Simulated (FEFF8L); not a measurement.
# Cu₂Te: extended fine structure at the Te K edge

Cu₂Te (space group P6/mmm, No. 191), with a = 4.304 Å and c = 8.523 Å. The EXAFS of the Te atoms was computed with FEFF from the structure: scattering paths within 5.5 Å, amplitude factor 1. Left: the oscillations, weighted by k². Right: the size of their Fourier transform over k from 3 to 14.5 1/Å. Ticks at the foot mark the neighbours' distances.

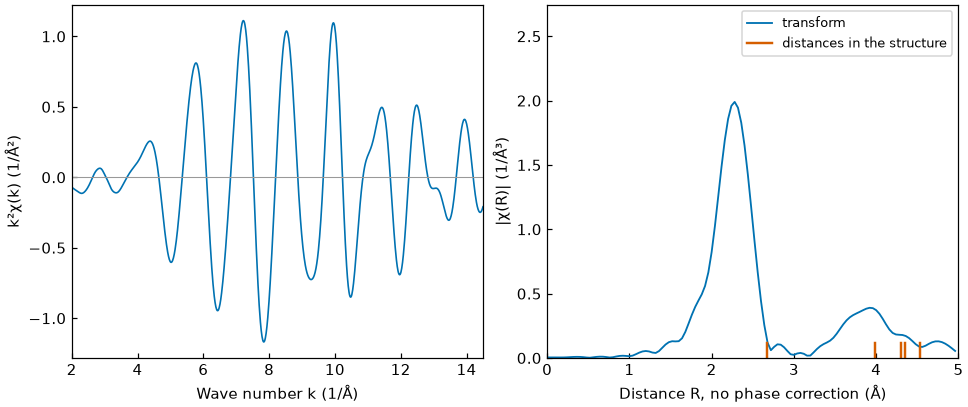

The transform's highest peak stands at 2.28 Å, 0.39 Å short of the nearest shell (six Cu at 2.67 Å): without a phase correction peaks appear at too small a distance. Farther out follow one Te at 3.99 Å, six Te at 4.30 Å and six Cu at 4.34 Å. The curves are for 150 K; the thermal damping follows a Debye model with 260 K, an assumed value. One Debye temperature serves for all pairs, so stiff bonds are damped too much and soft ones too little. The cell is a computed one, so distances may differ a little from measured ones.

Measured cost of this study's runs, whether or not they are used above (FEFF8L, Cu2Te, core hole full), all on 1 thread of Arm Neoverse V2, shared host:

| run | wall time |
| --- | --- |
| EXAFS paths | 0.52 s |
| EXAFS from stored paths | 0.05 s |

Each time is that of one step. Some steps read the files of earlier runs, which need not all be listed here.
